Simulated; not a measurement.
Run report: CdH$_{2}$O$_{2}$, single-point calculation

CdH$_{2}$O$_{2}$ (10 atoms in the cell), computed with DFT r2SCAN, scalar-relativistic, plane waves, PAW, no spin polarisation.

The structure derives from an entry of the Crystallography Open Database. Figures and captions count atoms from 1; the log counts them from 0 in places.

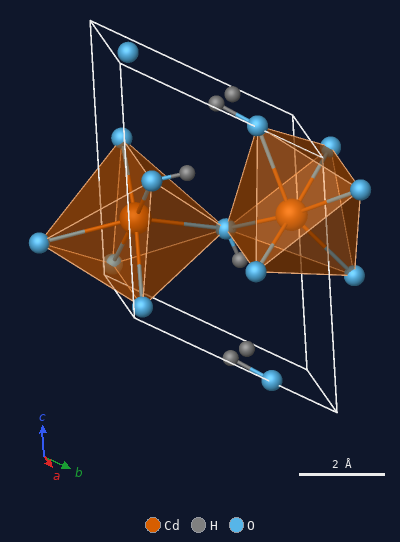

Figure 1. The input geometry (polyhedral view of the cell of the calculation, seen slightly off an axis; polyhedra are completed across the faces of the cell). An atom can appear more than once, as a periodic image.

## Input
```yaml
crystal:
  lattice:
    - [-1.6960526482, 0.0, 2.9513761899]
    - [-4.834281186, 0.0, -2.9513761899]
    - [3.2651669171, -5.1115, 0.0]
  atoms:
    - { symbol: Cd, position: [0.15254, 0.15254, 0.30508] }
    - { symbol: Cd, position: [0.84746, 0.84746, 0.69492] }
    - { symbol: H, position: [0.832, 0.332, 0.664] }
    - { symbol: H, position: [0.168, 0.668, 0.336] }
    - { symbol: H, position: [0.832, 0.5, 0.0] }
    - { symbol: H, position: [0.25, 0.666, 0.0] }
    - { symbol: O, position: [0.489, 0.115, 0.0] }
    - { symbol: O, position: [0.7746, 0.1586, 0.5592] }
    - { symbol: O, position: [0.2154, 0.5994, 0.4408] }
    - { symbol: O, position: [0.942, 0.687, 0.0] }
basis:
  ecutwfc: 500
  fft_grid_basis: typed
kpoints:
  mp_grid: { grid: [8, 8, 8] }
hamiltonian:
  xc: r2scan
  pseudopotentials: { kind: paw }
scf:
  occupations: { method: gaussian, width: 0.05 }
output:
  forces: true
  stress: true
  eigenvalues: true
  bader: true
  write_density: true
  volumetric_format: npy
  elf: true
```

Launched with:
```bash
dft run input.yaml --threads 2 --pin off --max-ram 4096MiB --backend cpu --events-out ev --progress --plain --runs-dir out
```

## Output
```
Engine: dft, aarch64-unknown-linux-gnu
Pseudopotentials: kind: paw
Pseudopotential: Cd, paw, valence charge 20, recommended cutoff 500 eV (meta_gga), Cd.paw
Pseudopotential: H, paw, valence charge 1, recommended cutoff 500 eV (meta_gga), H.paw
Pseudopotential: O, paw, valence charge 6, recommended cutoff 500 eV (meta_gga), O.paw
Functional definition: r2SCAN
  parameter k0 = 0.174
  parameter k1 = 0.065
  parameter a1 = 4.9479
  exchange = r2scan_x(k0 = k0, k1 = k1, a1 = a1)
  correlation = r2scan_c
Crystal: 10 atoms, lattice volume = 98.516 Å³
Basis set: ecut = 500 eV, 2499 PW (Γ), exchange–correlation on 100×180×180 points (64 copies of the dense FFT grid, shifted against one another)
Bands: 44, of which v1, the nominal top of the filled ones, is band 34 counted from 1 (33 counted from 0)
Symmetry: 2 space group operations
Space group: Cm (ITA 8), of the structure as read, at distance tolerance 4.6e-5 Å
k-points: 150 of 512 (time reversal used)
Non-local potential: Cd, projectors of the file, l = 0: 3, l = 1: 2, l = 2: 2, l = 3: 1
Non-local potential: H, projectors of the file, l = 0: 2, l = 1: 1
Non-local potential: O, projectors of the file, l = 0: 2, l = 1: 2, l = 2: 1
PAW form: soft (Blöchl's): semilocal exchange-correlation on the pseudo side does not see the compensation charge
PAW frozen core: Cd, regenerated for the run's functional (the file was generated under x = pbe(κ = 0.804, μ = 0.2195149727645171), c = pbe(β = 0.06672455060314922))
PAW frozen core: O, regenerated for the run's functional (the file was generated under x = pbe(κ = 0.804, μ = 0.2195149727645171), c = pbe(β = 0.06672455060314922))
PAW one-centre angular grid: Cd, 590 points (default); XC on 160 Gauss nodes
PAW one-centre angular grid: H, 302 points (default); XC on 160 Gauss nodes
PAW one-centre angular grid: O, 302 points (default); XC on 160 Gauss nodes
Initial density: superposition of atomic densities (neutral atoms: chi_scale 0, normalization atom), corrected by the library's trained network
Initial wavefunctions: pseudopotential atomic-orbital guess
Functional: x = r2scan, c = r2scan; τ floored in thin density (d = 2e-4 eV/Å³)
SCF iter   1: F=—  HF=-18872.459297 eV  |F-HF|=—  |Δ(HF+E_count)|=         —  Δρ=1.06e-2  dr2=1.22e-1  dr2_τ=4.70e-1  ethr=1.77e-3  ⟨swp⟩=6.0  Hψ=25109  notcnv=0  defer=31
preconditioner: auto → Resta (q_TF=auto, 2.565 Å⁻¹)  ε∞=3.9  [insulator: Δε(μ)=0.701 eV  Ē_g=15.805 eV  σ=0.050 eV  W_gap=1.00  n_scr=34 (ndim 8)  ℏωp=27.0 eV  f_vac=0.092  D(μ)=0.00/eV (n_scr^D=0)  ε∞_Penn≈3.9]
SCF iter   2: F=—  HF=-18872.380532 eV  |F-HF|=—  |Δ(HF+E_count)|=   7.88e-2  Δρ=6.41e-3  dr2=1.83e-2  dr2_τ=6.37e-3  ethr=1.79e-4  ⟨swp⟩=2.3  Hψ=12419  notcnv=0  defer=680
SCF iter   3: F=—  HF=-18872.378018 eV  |F-HF|=—  |Δ(HF+E_count)|=   2.51e-3  Δρ=2.99e-3  dr2=6.72e-3  dr2_τ=8.35e-4  ethr=2.69e-5  ⟨swp⟩=2.0  Hψ=10151  notcnv=0  defer=680
SCF iter   4: F=—  HF=-18872.377346 eV  |F-HF|=—  |Δ(HF+E_count)|=   6.72e-4  Δρ=6.84e-4  dr2=3.84e-4  dr2_τ=9.44e-5  ethr=9.88e-6  ⟨swp⟩=2.0  Hψ=6530  notcnv=0  defer=680
SCF iter   5: F=—  HF=-18872.377389 eV  |F-HF|=—  |Δ(HF+E_count)|=   4.36e-5  Δρ=2.49e-4  dr2=3.85e-5  dr2_τ=4.97e-6  ethr=5.65e-7  ⟨swp⟩=2.0  Hψ=9730  notcnv=0  defer=680
SCF iter   6: F=—  HF=-18872.377431 eV  |F-HF|=—  |Δ(HF+E_count)|=   4.12e-5  Δρ=6.94e-5  dr2=5.37e-6  dr2_τ=4.69e-7  ethr=5.66e-8  ⟨swp⟩=2.0  Hψ=9508  notcnv=0  defer=680
SCF iter   7: F=—  HF=-18872.377431 eV  |F-HF|=—  |Δ(HF+E_count)|=   3.67e-7  Δρ=1.97e-5  dr2=3.63e-7  dr2_τ=3.05e-8  ethr=7.90e-9  ⟨swp⟩=2.0  Hψ=9820  notcnv=0  defer=680
SCF iter   8: F=—  HF=-18872.377431 eV  |F-HF|=—  |Δ(HF+E_count)|=   1.59e-7  Δρ=1.27e-5  dr2=1.11e-7  dr2_τ=1.59e-8  ethr=1.47e-10  ⟨swp⟩=10.3  Hψ=33809  notcnv=0
SCF iter   9: F=-18872.377431 eV  HF=-18872.377431 eV  |F-HF|=7.31e-10  |Δ(HF+E_count)|=   8.59e-9  Δρ=3.47e-6  dr2=8.63e-9  dr2_τ=1.20e-9  ethr=1.47e-10  ⟨swp⟩=4.9  Hψ=21035  notcnv=0
SCF 1 converged in 9 iterations: F = -18872.377431 eV  dr2 = 8.63e-9
  greatest PAW one-centre occupation: 1.002 electrons in one spin orbital (limit 2), on the Cd atom at site 1 (counted from 0), in its partial waves of l = 1
SCF converged after 9 iterations
Free energy (F): -18872.377431 eV
Harris-Foulkes:  -18872.377431 eV  (|F-HF|=7.31e-10)
Internal energy: -18872.377431 eV  (E = F + TS)
E sigma→0 (E₀):  -18872.377431 eV
Fermi energy:    7.619400 eV
--- Per-component energies (eV) ---
  E_band       = -1103.997146
  E_kinetic    = 1773.892424
  E_local      = -9168.731303  (includes V_loc(G=0)·N_el)
  E_nonlocal   = 272.693608
  E_hartree    = 4099.355434
  E_xc         = -664.271462
  E_vxc        = -963.589764  (∫ρ·V_xc dr)
  E_paw        = -8860.312873  (= ΣΔE_a)
  E_vpaw       = -1282.187057  (= ΣTr[D̂ρ^β])
  E_aug_tail   = 0.002209  (compensation charges beyond the density's cutoff)
  E_vtau       = 65.214315  (kinetic-family band-sum trace: ∫τ·v_τ [+ j·A + Jᵃ·Aᵃ] dr)
  E_ewald      = -6323.748163
  E_core_change = -1.257305  (= ΣΔE_core)
  E_smearing   = -0.000000  (= −TS)
  E_closure    = -0.000000  (closes the sum)
  Σ components = -18872.377431   (vs F -18872.377431, Δ=0.00e0)
--- Forces (eV/Å), atoms counted from 1 ---
  atom   1  Cd    -1.03365849     1.12884106    -0.72770976
  atom   2  Cd    -1.03365849    -1.12884106    -0.72770976
  atom   3  H     -4.04726232    -4.17170812    -2.31178746
  atom   4  H     -4.04726232     4.17170812    -2.31178746
  atom   5  H     -2.69413970     0.00000000    -0.57234749
  atom   6  H      1.16406251     0.00000000    -2.56645361
  atom   7  O      0.49066544     0.00000000     0.34152144
  atom   8  O      4.05090971     4.52198998     2.36423647
  atom   9  O      4.05090971    -4.52198998     2.36423647
  atom  10  O      3.09941637     0.00000000     4.14781052
  max |Σ_I F_I| component: 1.76e-5 eV/Å
--- Stress (GPa, compression-positive) ---
        1.208254      -0.000000       8.567406
       -0.000000      14.263336      -0.000000
        8.567386      -0.000000      -0.475567
  P = ⅓ Tr σ = 4.9987 GPa (49.987 kbar)
--- Band table (eV; the first three rows and the last of 150) ---
  k-point 0: bands = ["-96.3508", "-96.3503", "-56.6375", "-56.6335", "-56.5192", "-56.5132", "-56.4830", "-56.4823", "-15.9398", "-14.2456", "-14.1345", "-9.2244", "-2.4196", "-1.6757", "-0.9098", "-0.5846", "-0.5268", "-0.3944", "-0.2933", "-0.1756", "-0.0883", "0.2117", "0.2638", "0.4613", "0.4636", "1.1955", "2.2445", "3.4933", "4.6777", "4.7426", "4.9571", "6.4577", "6.5883", "7.2087", "7.8506", "11.2499", "12.6233", "12.7335", "15.0295", "15.1609", "16.8271", "16.8804", "18.8833", "19.1818"]
  k-point 1: bands = ["-96.3508", "-96.3503", "-56.6375", "-56.6334", "-56.5192", "-56.5132", "-56.4830", "-56.4822", "-15.9357", "-14.2625", "-14.1228", "-9.2273", "-2.4475", "-1.6275", "-0.8747", "-0.5911", "-0.5499", "-0.3952", "-0.2936", "-0.1716", "-0.0586", "0.2038", "0.2627", "0.3334", "0.6599", "1.1608", "2.2411", "3.3591", "4.6027", "4.7584", "5.0094", "6.2914", "6.5795", "7.2349", "8.1160", "11.2207", "12.5610", "12.7949", "15.0261", "15.2765", "16.8040", "17.0351", "18.7438", "19.1676"]
  k-point 2: bands = ["-96.3508", "-96.3503", "-56.6376", "-56.6333", "-56.5193", "-56.5131", "-56.4832", "-56.4821", "-15.9259", "-14.2952", "-14.1030", "-9.2344", "-2.5006", "-1.5339", "-0.8001", "-0.6493", "-0.5142", "-0.3881", "-0.2949", "-0.1656", "0.0041", "0.1817", "0.2123", "0.3241", "0.8132", "1.1499", "2.2105", "3.0655", "4.4786", "4.7427", "5.0875", "6.0399", "6.5387", "7.2981", "8.6767", "11.1083", "12.3998", "12.9493", "15.1849", "15.4497", "16.8256", "17.3202", "18.3681", "19.1813"]
  k-point 149: bands = ["-96.3506", "-96.3501", "-56.6372", "-56.6329", "-56.5189", "-56.5131", "-56.4892", "-56.4877", "-15.7542", "-14.1624", "-14.0890", "-9.1143", "-3.0316", "-1.4796", "-1.3407", "-1.0233", "-0.4109", "-0.3919", "-0.0963", "-0.0950", "0.2235", "0.2750", "0.4706", "0.6672", "1.1875", "1.3508", "2.0978", "2.8017", "3.2052", "3.9955", "4.4585", "5.5661", "6.8719", "6.9319", "11.7280", "13.0257", "13.3179", "13.6522", "13.6906", "14.7588", "16.2860", "16.3429", "17.8734", "18.6534"]
--- Bader charges: 10 sites ---
  site symbol  charge [e]  shift [e]
     0     Cd      1.3005     0.0021
     1     Cd      1.3005     0.0021
     2      H      0.5772     0.0064
     3      H      0.5772     0.0064
     4      H      0.5701     0.0014
     5      H      0.5686     0.0011
     6      O     -1.2404     0.0016
     7      O     -1.2471     0.0075
     8      O     -1.2471     0.0075
     9      O     -1.1596     0.0019
  estimated error of the sums over rays = 3.2e-4 e
```

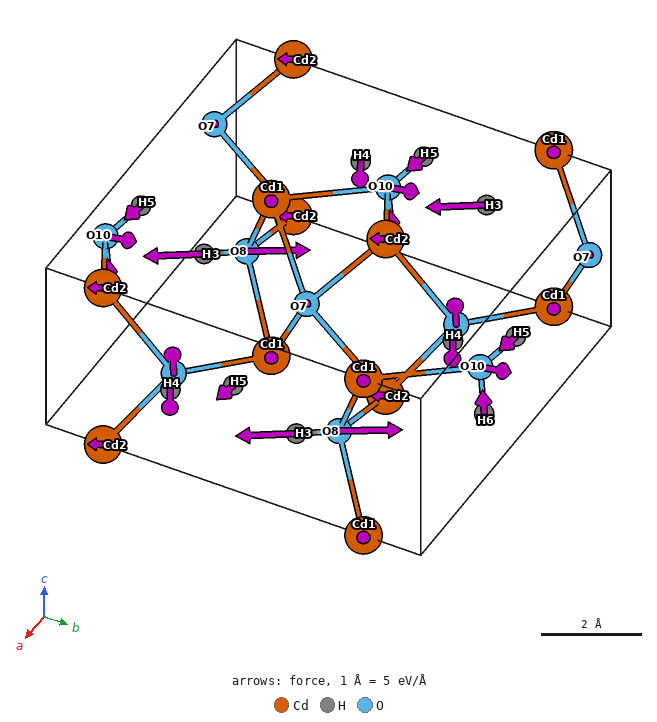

Figure 2. Forces on the atoms as pink arrows (ball-and-stick view of the cell 2 times as large as that of the calculation, set on its symmetry axes, seen at an oblique angle; atoms are numbered from 1 in the order of the input). The largest act on O8, O9 (6.52 eV/Å); H3, H4 (6.26 eV/Å); O10 (5.18 eV/Å); H6 (2.82 eV/Å), among others. The geometry is not a stationary point of this energy.

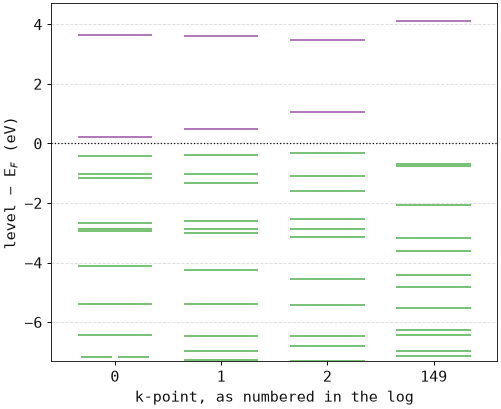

Figure 3. Kohn–Sham levels near the Fermi level (dotted) at the few k-points that the log prints; levels within 0.02 eV of each other stand side by side. Among these points the highest filled and lowest empty levels are 0.55 eV apart; the gap on the full mesh, 0.46 eV, has an edge at a point that isn't printed.

## Key numbers

```csv
quantity,value
outcome,converged
space group (tolerance 0.01 Å),Cm (8)
electrons treated,68
free energy,−18872.3774 eV
Fermi energy,7.619 eV
gap on the k-point mesh,0.46 eV
pressure,5.00 GPa
largest force (length of the vector),6.515 eV/Å
hardware,"2 threads of Arm Neoverse N1, 98 GiB of memory available, shared host"
wall time,4.1 min (CPU time 8.1 min)
peak memory,0.91 GiB
```
